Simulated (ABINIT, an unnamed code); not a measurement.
## Quasiparticle gap of CaS (Oldhamite) in ABINIT

How does a plane-wave GW calculation on CaS (Oldhamite) run from the first input to the gap?

Method: PBE and many-body steps on it, plane waves, in ABINIT 10.8.3.

The database entry behind the starting cell differs from later determinations by our own check (0.1 to 0.3 % short, probably kX units), so it need not match the best structure at ambient conditions.

### Step 1. Set-up

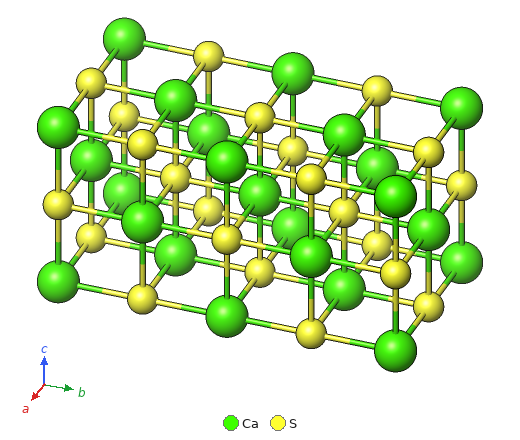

The starting structure, seen from a free direction (calcium green, sulfur yellow). 1×2×1 cells are drawn. This picture shows the conventional cell, with its axes. Some periodic images of atoms are drawn too.

The cell and positions come from the Crystallography Open Database and are kept as given unless a step says otherwise.

### Step 2. Ground state

This step: ABINIT 10.8.3; DFT, PBE, plane waves, norm-conserving pseudopotentials.

The ground-state density comes first.

Input file run.abi:

```
acell 3*1.0 Angstrom
rprim 
  -0.000000000000 2.843000000000 2.843000000000
  2.843000000000 0.000000000000 2.843000000000
  2.843000000000 2.843000000000 0.000000000000
ntypat 2
znucl 20 16
natom 2
typat 1 2
xred 
  0.000000000000 0.000000000000 0.000000000000
  0.500000000000 0.500000000000 0.500000000000
pp_dirpath "pseudos"
pseudos "Ca.upf, S.upf"
ecut 28
ngkpt 6 6 6
nshiftk 1
shiftk 0 0 0
kptopt 1
chksymbreak 0
nband 13
occopt 1
tolvrs 1e-10
nstep 60
prtwf 0
optforces 0
optstress 0
indata_prefix "in"
outdata_prefix "out"
tmpdata_prefix "tmp"
```

Command:

```bash
OMP_NUM_THREADS=1 mpirun -n 4 abinit run.abi > log
```

Numbers of over 12 decimals in the logs are rounded to 6 here.

What it wrote:

```text
.Version 10.8.3 of ABINIT. v10.8.2 released Aug 2026.

 Symmetries : space group Fm -3 m (#225); Bravais cF (face-center cubic)
================================================================================
 Values of the parameters that define the memory need of the present run
     intxc =       0    ionmov =       0      iscf =       7    lmnmax =       6
     lnmax =       6     mgfft =      40  mpssoang =       3    mqgrid =    3001
     natom =       2  nloc_mem =       1    nspden =       1   nspinor =       1
    nsppol =       1      nsym =      48    n1xccc =    2501    ntypat =       2
    occopt =       1   xclevel =       2
-    mband =          13        mffmem =           1         mkmem =           4
       mpw =        2210          nfft =       64000          nkpt =          16
================================================================================
  Rough estimation (10% accuracy) of disk space for files :
================================================================================

--------------------------------------------------------------------------------
------------- Echo of variables that govern the present computation ------------
--------------------------------------------------------------------------------
 -outvars: echo values of preprocessed input variables --------
            acell      1.8897261259E+00  1.8897261259E+00  1.8897261259E+00 Bohr

      chksymbreak           0
             ecut      2.80000000E+01 Hartree
-          fftalg         312

              ixc     -101130
              kpt      0.00000000E+00  0.00000000E+00  0.00000000E+00
                       1.66666667E-01  0.00000000E+00  0.00000000E+00
                       3.33333333E-01  0.00000000E+00  0.00000000E+00
                       5.00000000E-01  0.00000000E+00  0.00000000E+00
                       1.66666667E-01  1.66666667E-01  0.00000000E+00
                       3.33333333E-01  1.66666667E-01  0.00000000E+00
                       5.00000000E-01  1.66666667E-01  0.00000000E+00
                      -3.33333333E-01  1.66666667E-01  0.00000000E+00
                      -1.66666667E-01  1.66666667E-01  0.00000000E+00
   [... 5 further rows ...]
                      -3.33333333E-01  3.33333333E-01  1.66666667E-01
                      -3.33333333E-01  5.00000000E-01  1.66666667E-01
         kptrlatt        6    0    0      0    6    0      0    0    6
          kptrlen      4.55871010E+01
P           mkmem           4
            natom           2
            nband          13
            ngfft          40      40      40
             nkpt          16
            nstep          60
             nsym          48
           ntypat           2
              occ      2.000000  2.000000  2.000000  2.000000  2.000000  2.000000
                       2.000000  2.000000  0.000000  0.000000  0.000000  0.000000
                       0.000000
        optforces           0
        optstress           0
            prtwf           0
            rprim     -0.0000000000E+00  2.8430000000E+00  2.8430000000E+00
[...]
spgroup         225

           tolvrs      1.00000000E-10

             xred      0.0000000000E+00  0.0000000000E+00  0.0000000000E+00
[...]
znucl       20.00000   16.00000

================================================================================

 chkinp: Checking input parameters for consistency.

================================================================================
== DATASET  1 ==================================================================
-   mpi_nproc: 4, omp_nthreads: 1 (-1 if OMP is not activated)

--- !DatasetInfo
iteration_state: {dtset: 1, }
dimensions: {natom: 2, nkpt: 16, mband: 13, nsppol: 1, nspinor: 1, nspden: 1, mpw: 2210, }
cutoff_energies: {ecut:  28.0, pawecutdg:  -1.0, }
electrons: {nelect:   1.60000000E+01, charge:   0.00000000E+00, occopt:   1.00000000E+00, tsmear:   1.00000000E-02, }

 Real(R)+Recip(G) space primitive vectors, cartesian coordinates (Bohr,Bohr^-1):
 R(1)=  0.0000000  5.3724914  5.3724914  G(1)= -0.0930667  0.0930667  0.0930667
 R(2)=  5.3724914  0.0000000  5.3724914  G(2)=  0.0930667 -0.0930667  0.0930667
 R(3)=  5.3724914  5.3724914  0.0000000  G(3)=  0.0930667  0.0930667 -0.0930667
 Unit cell volume ucvol=  3.1013957E+02 bohr^3
 Angles (23,13,12)=  6.00000000E+01  6.00000000E+01  6.00000000E+01 degrees

 getcut: wavevector=  0.0000  0.0000  0.0000  ngfft=  40  40  40
         ecut(hartree)=     28.000   => boxcut(ratio)=   2.21017

 getcut : COMMENT -
  Note that boxcut > 2.2 ; recall that boxcut=Gcut(box)/Gcut(sphere) = 2
  is sufficient for exact treatment of convolution.
  Such a large boxcut is a waste : you could raise ecut
  e.g. ecut=   34.193873 Hartrees makes boxcut=2

--- Pseudopotential description ------------------------------------------------
- Ca Generated using ONCVPSP code by D. R. Hamann
- 20.00000  10.00000  171031                  znucl, zion, pspdat
12 -101130 2 -1 1766                          pspcod,pspxc,lmax,lloc,mmax
     nproj     2     2     2
  pspatm : epsatm=   12.33471919
         --- l  ekb(1:nproj) -->
[...]
pspatm: atomic psp has been read  and splines computed

- S Generated using ONCVPSP code by D. R. Hamann
- 16.00000   6.00000  171031                  znucl, zion, pspdat
12 -101130 2 -1 1146                          pspcod,pspxc,lmax,lloc,mmax
     nproj     2     2     2
  pspatm : epsatm=    9.01821529
         --- l  ekb(1:nproj) -->
[...]
2   -3.547662   -0.986524
 pspatm: atomic psp has been read  and splines computed

   3.41646952E+02                                ecore*ucvol(ha*bohr**3)
--------------------------------------------------------------------------------

_setup2: Arith. and geom. avg. npw (full set) are    2194.079    2194.054

================================================================================

--- !BeginCycle
iteration_state: {dtset: 1, }
solver: {iscf: 7, nstep: 60, nline: 4, wfoptalg: 0, }
tolerances: {tolvrs: 1.00E-10, }

     iter   Etot(hartree)      deltaE(h)  residm     vres2
 ETOT  1  -49.876104770772    -4.988E+01 9.347E-02 9.002E+01
 ETOT  2  -49.904708272429    -2.860E-02 3.606E-02 2.251E+01
 ETOT  3  -49.908034044516    -3.326E-03 7.276E-03 6.955E-02
 ETOT  4  -49.908043790037    -9.746E-06 1.370E-03 1.576E-03
 ETOT  5  -49.908044050612    -2.606E-07 8.648E-04 3.287E-04
 ETOT  6  -49.908044083362    -3.275E-08 4.114E-04 7.285E-06
 ETOT  7  -49.908044083939    -5.771E-10 3.239E-04 4.443E-07
 ETOT  8  -49.908044083980    -4.116E-11 3.204E-04 6.224E-10
 ETOT  9  -49.908044083983    -3.162E-12 2.377E-04 1.059E-11

 At SCF step    9       vres2   =  1.06E-11 < tolvrs=  1.00E-10 =>converged.

--- !ResultsGS
iteration_state: {dtset: 1, }
comment   : Summary of ground state results
lattice_vectors:
- [ -0.0000000,   5.3724914,   5.3724914, ]
- [  5.3724914,   0.0000000,   5.3724914, ]
- [  5.3724914,   5.3724914,   0.0000000, ]
lattice_lengths: [   7.59785,    7.59785,    7.59785, ]
lattice_angles: [ 60.000,  60.000,  60.000, ] # degrees, (23, 13, 12)
lattice_volume:   3.1013957E+02
convergence: {deltae: -3.162E-12, res2:  1.059E-11, residm:  2.377E-04, diffor:  0.000E+00, }
etotal    :  -4.99080441E+01
entropy   :   0.00000000E+00
fermie    :   1.54929128E-01
cartesian_stress_tensor: null
pressure_GPa: null
xred      :
- [  0.0000E+00,   0.0000E+00,   0.0000E+00, Ca]
- [  5.0000E-01,   5.0000E-01,   5.0000E-01,  S]
cartesian_forces: null
force_length_stats: {min: null, max: null, mean: null, }

 Integrated electronic density in atomic spheres:
 ------------------------------------------------
 Atom  Sphere_radius  Integrated_density
    1        2.00000          7.57634939
    2        2.00000          3.91798012
================================================================================

 ----iterations are completed or convergence reached----

 Mean square residual over all n,k,spin=   26.367E-07; max=  23.774E-05
 reduced coordinates (array xred) for    2 atoms
       0.000000000000      0.000000000000      0.000000000000
       0.500000000000      0.500000000000      0.500000000000
 rms dE/dt=  0.0000E+00; max dE/dt=  0.0000E+00; dE/dt below (all hartree)
    1       0.000000000000      0.000000000000      0.000000000000
    2       0.000000000000      0.000000000000      0.000000000000

 cartesian coordinates (angstrom) at end:
    1      0.000000     0.000000     0.000000
    2      2.843000     2.843000     2.843000
 length scales=  1.889726125908  1.889726125908  1.889726125908 bohr
              =  1.000000000000  1.000000000000  1.000000000000 angstroms
 prteigrs : about to open file out_EIG
 Fermi (or HOMO) energy (hartree) =   0.15493   Average Vxc (hartree)=  -0.34626
 Eigenvalues (hartree) for nkpt=  16  k points:
 kpt#   1, nband= 13, wtk=  0.00463, kpt=  0.0000  0.0000  0.0000 (reduced coord)
  -1.28617   -0.58697   -0.58697   -0.58697   -0.26163    0.15493    0.15493    0.15493
   0.30791    0.30791    0.30793    0.30865    0.32966
 prteigrs : prtvol=0 or 1, do not print more k-points.

--- !EnergyTerms
iteration_state     : {dtset: 1, }
comment             : Components of total free energy in Hartree
kinetic             :  1.72031933490150E+01
hartree             :  9.41871708399366E+00
xc                  : -1.05869088750642E+01
Ewald energy        : -3.51005304371926E+01
psp_core            :  1.10159098579617E+00
local_psp           : -3.67428854818481E+01
non_local_psp       :  4.79877929131690E+00
total_energy        : -4.99080440839831E+01
total_energy_eV     : -1.35806706435071E+03
band_energy         : -5.98095942097923E+00

== END DATASET(S) ==============================================================
================================================================================

 -outvars: echo values of variables after computation  --------
           etotal     -4.9908044084E+01
            nband          13
             nkpt          16
          spgroup         225
 [... the other variables as echoed above ...]

 Calculation completed.
```

Wall time 6 s (4 MPI ranks of Intel Xeon Platinum 8488C (Sapphire Rapids), shared host); peak memory 0.35 GiB.

Numbers from this step:

```
total energy               : -1358.0671 eV
gap                        : 2.353 eV
k of the valence top       : 0, 0, 0
k of the conduction bottom : 0.5, 0.5, 0
least direct gap           : 3.162 eV
```

The gap is indirect, with the least direct gap 0.81 eV higher.

### Step 3. Bands along the symmetry lines

The cheap functional maps the bands first; the places of the edges decide which points the dearer methods must see.

Input file run.abi:

```
acell 3*1.0 Angstrom
rprim 
  -0.000000000000 2.843000000000 2.843000000000
  2.843000000000 0.000000000000 2.843000000000
  2.843000000000 2.843000000000 0.000000000000
ntypat 2
znucl 20 16
natom 2
typat 1 2
xred 
  0.000000000000 0.000000000000 0.000000000000
  0.500000000000 0.500000000000 0.500000000000
pp_dirpath "pseudos"
pseudos "Ca.upf, S.upf"
ecut 28
iscf -2
irdden 1
kptopt 0
nkpt 50
kpt 
  0.00000000 0.00000000 0.00000000
  0.06250000 0.00000000 0.06250000
  0.12500000 0.00000000 0.12500000
  0.18750000 0.00000000 0.18750000
  0.25000000 0.00000000 0.25000000
  0.31250000 0.00000000 0.31250000
  0.37500000 0.00000000 0.37500000
  0.43750000 0.00000000 0.43750000
  0.50000000 0.00000000 0.50000000
  0.51562500 0.03125000 0.51562500
  0.53125000 0.06250000 0.53125000
  0.54687500 0.09375000 0.54687500
  0.56250000 0.12500000 0.56250000
  0.57812500 0.15625000 0.57812500
  0.59375000 0.18750000 0.59375000
  0.60937500 0.21875000 0.60937500
  0.62500000 0.25000000 0.62500000
  0.37500000 0.37500000 0.75000000
  0.32812500 0.32812500 0.65625000
  0.28125000 0.28125000 0.56250000
  0.23437500 0.23437500 0.46875000
  0.18750000 0.18750000 0.37500000
  0.14062500 0.14062500 0.28125000
  0.09375000 0.09375000 0.18750000
  0.04687500 0.04687500 0.09375000
  0.00000000 0.00000000 0.00000000
  0.06250000 0.06250000 0.06250000
  0.12500000 0.12500000 0.12500000
  0.18750000 0.18750000 0.18750000
  0.25000000 0.25000000 0.25000000
  0.31250000 0.31250000 0.31250000
  0.37500000 0.37500000 0.37500000
  0.43750000 0.43750000 0.43750000
  0.50000000 0.50000000 0.50000000
  0.50000000 0.46875000 0.53125000
  0.50000000 0.43750000 0.56250000
  0.50000000 0.40625000 0.59375000
  0.50000000 0.37500000 0.62500000
  0.50000000 0.34375000 0.65625000
  0.50000000 0.31250000 0.68750000
  0.50000000 0.28125000 0.71875000
  0.50000000 0.25000000 0.75000000
  0.50000000 0.21875000 0.71875000
  0.50000000 0.18750000 0.68750000
  0.50000000 0.15625000 0.65625000
  0.50000000 0.12500000 0.62500000
  0.50000000 0.09375000 0.59375000
  0.50000000 0.06250000 0.56250000
  0.50000000 0.03125000 0.53125000
  0.50000000 0.00000000 0.50000000
istwfk *1
nband 15
nbdbuf 2
tolwfr 1e-08
nstep 40
prtwf 0
prtvol 0
indata_prefix "in"
outdata_prefix "out"
tmpdata_prefix "tmp"
```

What it wrote:

```text
.Version 10.8.3 of ABINIT. v10.8.2 released Aug 2026.

 Symmetries : space group Fm -3 m (#225); Bravais cF (face-center cubic)
[... echo of the input left out ...]
== DATASET  1 ==================================================================
-   mpi_nproc: 4, omp_nthreads: 1 (-1 if OMP is not activated)

--- !DatasetInfo
iteration_state: {dtset: 1, }
dimensions: {natom: 2, nkpt: 50, mband: 15, nsppol: 1, nspinor: 1, nspden: 1, mpw: 2214, }
cutoff_energies: {ecut:  28.0, pawecutdg:  -1.0, }
electrons: {nelect:   1.60000000E+01, charge:   0.00000000E+00, occopt:   1.00000000E+00, tsmear:   1.00000000E-02, }

 Real(R)+Recip(G) space primitive vectors, cartesian coordinates (Bohr,Bohr^-1):
 R(1)=  0.0000000  5.3724914  5.3724914  G(1)= -0.0930667  0.0930667  0.0930667
 R(2)=  5.3724914  0.0000000  5.3724914  G(2)=  0.0930667 -0.0930667  0.0930667
 R(3)=  5.3724914  5.3724914  0.0000000  G(3)=  0.0930667  0.0930667 -0.0930667
 Unit cell volume ucvol=  3.1013957E+02 bohr^3
 Angles (23,13,12)=  6.00000000E+01  6.00000000E+01  6.00000000E+01 degrees

 getcut: wavevector=  0.0000  0.0000  0.0000  ngfft=  40  40  40
         ecut(hartree)=     28.000   => boxcut(ratio)=   2.21017

 getcut : COMMENT -
  Note that boxcut > 2.2 ; recall that boxcut=Gcut(box)/Gcut(sphere) = 2
  is sufficient for exact treatment of convolution.
  Such a large boxcut is a waste : you could raise ecut
  e.g. ecut=   34.193873 Hartrees makes boxcut=2

--- Pseudopotential description ------------------------------------------------
- Ca Generated using ONCVPSP code by D. R. Hamann
- 20.00000  10.00000  171031                  znucl, zion, pspdat
12 -101130 2 -1 1766                          pspcod,pspxc,lmax,lloc,mmax
     nproj     2     2     2
  pspatm : epsatm=   12.33471919
         --- l  ekb(1:nproj) -->
             0   10.063789    0.972391
             1    3.049878    0.471799
             2   -3.406671   -1.078890
 pspatm: atomic psp has been read  and splines computed

- S Generated using ONCVPSP code by D. R. Hamann
- 16.00000   6.00000  171031                  znucl, zion, pspdat
12 -101130 2 -1 1146                          pspcod,pspxc,lmax,lloc,mmax
     nproj     2     2     2
  pspatm : epsatm=    9.01821529
         --- l  ekb(1:nproj) -->
[...]
pspatm: atomic psp has been read  and splines computed

--------------------------------------------------------------------------------

================================================================================
 prteigrs : about to open file out_EIG
 Non-SCF case, kpt    1 (  0.00000  0.00000  0.00000), residuals and eigenvalues=
  9.86E-09  3.25E-09  4.16E-09  6.73E-09  6.15E-09  2.03E-09  4.04E-09  6.04E-09
  5.96E-09  4.17E-09  2.36E-09  3.51E-09  7.57E-09  7.23E-09  3.77E-07
 -1.2862E+00 -5.8697E-01 -5.8697E-01 -5.8697E-01 -2.6163E-01  1.5493E-01
[...]
4.13E-09  8.59E-09  3.37E-09  7.46E-09  5.05E-09  3.39E-09  2.57E-09  8.83E-09
  4.87E-09  6.70E-09  5.65E-09  5.42E-09  8.53E-09  6.03E-09  8.40E-05
[...]
Non-SCF case, kpt   49 (  0.50000  0.03125  0.53125), residuals and eigenvalues=
[...]
Non-SCF case, kpt   50 (  0.50000  0.00000  0.50000), residuals and eigenvalues=
[...]
-1.2856E+00 -5.9153E-01 -5.8878E-01 -5.8878E-01 -2.3857E-01  7.0975E-02
  1.2520E-01  1.2520E-01  2.4141E-01  3.6073E-01  3.7711E-01  4.0432E-01
[...]
--- !ResultsGS
iteration_state: {dtset: 1, }
comment   : Summary of ground state results
lattice_vectors:
- [ -0.0000000,   5.3724914,   5.3724914, ]
- [  5.3724914,   0.0000000,   5.3724914, ]
- [  5.3724914,   5.3724914,   0.0000000, ]
lattice_lengths: [   7.59785,    7.59785,    7.59785, ]
lattice_angles: [ 60.000,  60.000,  60.000, ] # degrees, (23, 13, 12)
lattice_volume:   3.1013957E+02
convergence: {deltae:  0.000E+00, res2:  0.000E+00, residm:  9.979E-09, diffor:  0.000E+00, }
etotal    :  -4.99080441E+01
entropy   :   0.00000000E+00
fermie    :   1.54929128E-01
cartesian_stress_tensor: null
pressure_GPa: null
xred      :
- [  0.0000E+00,   0.0000E+00,   0.0000E+00, Ca]
- [  5.0000E-01,   5.0000E-01,   5.0000E-01,  S]
cartesian_forces: null
force_length_stats: {min: null, max: null, mean: null, }

 Integrated electronic density in atomic spheres:
 ------------------------------------------------
 Atom  Sphere_radius  Integrated_density
[...]
================================================================================

 ----iterations are completed or convergence reached----

 Mean square residual over all n,k,spin=   58.380E-10; max=  99.785E-10
 reduced coordinates (array xred) for    2 atoms
       0.000000000000      0.000000000000      0.000000000000
       0.500000000000      0.500000000000      0.500000000000

 cartesian coordinates (angstrom) at end:
    1      0.000000     0.000000     0.000000
    2      2.843000     2.843000     2.843000
 length scales=  1.889726125908  1.889726125908  1.889726125908 bohr
              =  1.000000000000  1.000000000000  1.000000000000 angstroms
 prteigrs : about to open file out_EIG
 Eigenvalues (hartree) for nkpt=  50  k points:
 kpt#   1, nband= 15, wtk=  1.00000, kpt=  0.0000  0.0000  0.0000 (reduced coord)
[...]
kpt#   2, nband= 15, wtk=  1.00000, kpt=  0.0625  0.0000  0.0625 (reduced coord)
[...]
kpt#   3, nband= 15, wtk=  1.00000, kpt=  0.1250  0.0000  0.1250 (reduced coord)
[...]
kpt#  49, nband= 15, wtk=  1.00000, kpt=  0.5000  0.0313  0.5313 (reduced coord)
  -1.28565   -0.59151   -0.58881   -0.58880   -0.23841    0.07125    0.12400    0.12405
   0.24354    0.36189    0.37908    0.40362    0.40407    0.40459    0.53544
 kpt#  50, nband= 15, wtk=  1.00000, kpt=  0.5000  0.0000  0.5000 (reduced coord)
  -1.28564   -0.59153   -0.58878   -0.58878   -0.23857    0.07097    0.12520    0.12520
   0.24141    0.36073    0.37711    0.40432    0.40458    0.40458    0.53677

== END DATASET(S) ==============================================================
================================================================================

 -outvars: echo values of variables after computation  --------
            nband          15
             nkpt          50
          spgroup         225
 [... the other variables as echoed above ...]

 Calculation completed.
```

Run time: 9.9 s. Hardware: 4 MPI ranks; peak memory 0.33 GiB.

This step gave:

```yaml
gap: 2.353 eV
k_of_the_valence_top: 0, 0, 0
k_of_the_conduction_bottom: 0.5, 0, 0.5
least_direct_gap: 3.162 eV
```

The gap is 2.353 eV, as in the run before at this level.

The electronic bands at the labelled points (eV, zero at the top of the highest filled band; v1 is the highest filled band, c1 the lowest empty one):

```csv
point,v4,v3,v2,v1,c1,c2,c3,c4
Γ,-11.34,0.00,0.00,0.00,4.16,4.16,4.16,4.18
X,-10.71,-2.28,-0.81,-0.81,2.35,5.60,6.05,6.79
U,-10.61,-2.04,-1.87,-1.02,3.68,6.31,6.43,6.44
jump to K,-10.61,-2.04,-1.87,-1.02,3.68,6.31,6.43,6.44
Γ,-11.34,0.00,0.00,0.00,4.16,4.16,4.16,4.18
L,-10.52,-3.10,-1.16,-1.16,5.23,6.07,6.20,6.20
W,-10.59,-1.79,-1.79,-1.55,4.83,4.83,6.01,6.43
X,-10.71,-2.28,-0.81,-0.81,2.35,5.60,6.05,6.79
```

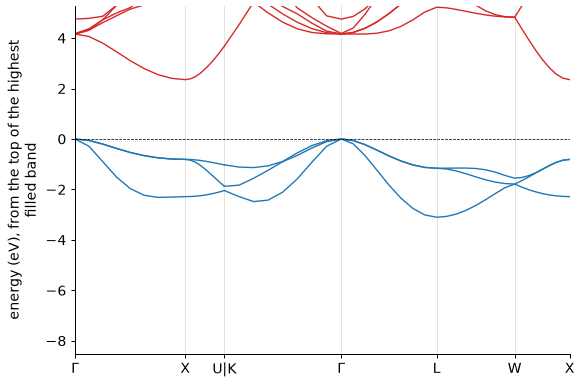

Electronic bands along the path; lines of filled and empty bands in two colours.

(Continued in part 2 of 2.)

[Paths, hosts, dates, memory and timing lines, banners, echoed tables and standing remarks are left out of the program output.]

[Logs are printed without paths, hosts, clocks, repeated set-up lines and the standing remarks that a program may print on its own settings, such as how far it seeks lower states.]

[Runs of the session that timed out or met a known fault of the program may be left out.]

[Hosts, paths, dates, database ids (printed as entryN), source tags and the programs' standing remarks are cut or masked in the printed files.]

[G0W0 gaps are taken among the corrected bands and points alone; a level outside them can change the order at an edge.]

[Where the unnamed code stands beside ABINIT at settings called matched, ABINIT's density can come from a denser mesh and the files from another edition; pairs whose starting gaps differed by over 0.03 eV were left out, so agreement reads better than it is.]
